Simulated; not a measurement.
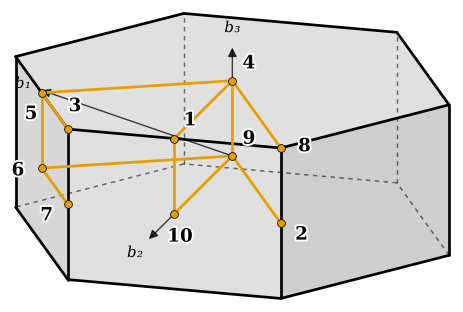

For At, the geometry relaxed at fixed volume with DFT PBEsol, scalar-relativistic, plane waves, PAW: the first Brillouin zone of a base-centred orthorhombic lattice (oC; extended symbol oC2) is drawn with its special points numbered. The drawing is computed from the coordinates (standard cell, symmetry found to 0.002 Å).

a = 8.181 Å, b = 4.478 Å, c = 10.117 Å, α = 90.00°, β = 90.00°, γ = 90.00°.

Labels and path follow the convention of Hinuma et al. (2017), as computed by seekpath; the arrows show the directions of the reciprocal primitive vectors b₁, b₂, b₃, in which coordinates are given.

**Which special point is each number?**

```json
{"no.": "1", "label": "R", "coordinates": "(0, 1/2, 1/2)"}
{"no.": "2", "label": "Δ₀", "coordinates": "(−0.325, 0.325, 0)"}
{"no.": "3", "label": "G₀", "coordinates": "(0.325, 0.675, 1/2)"}
{"no.": "4", "label": "Z", "coordinates": "(0, 0, 1/2)"}
{"no.": "5", "label": "T", "coordinates": "(1/2, 1/2, 1/2)"}
{"no.": "6", "label": "Y", "coordinates": "(1/2, 1/2, 0)"}
{"no.": "7", "label": "F₀", "coordinates": "(0.325, 0.675, 0)"}
{"no.": "8", "label": "B₀", "coordinates": "(−0.325, 0.325, 1/2)"}
{"no.": "9", "label": "Γ", "coordinates": "(0, 0, 0)"}
{"no.": "10", "label": "S", "coordinates": "(0, 1/2, 0)"}
```

The PBEsol fixed-volume relaxation behind this (4 atoms in its input) needed 47 s (wall time) on 4 threads (processor not recorded). The program was a development build.
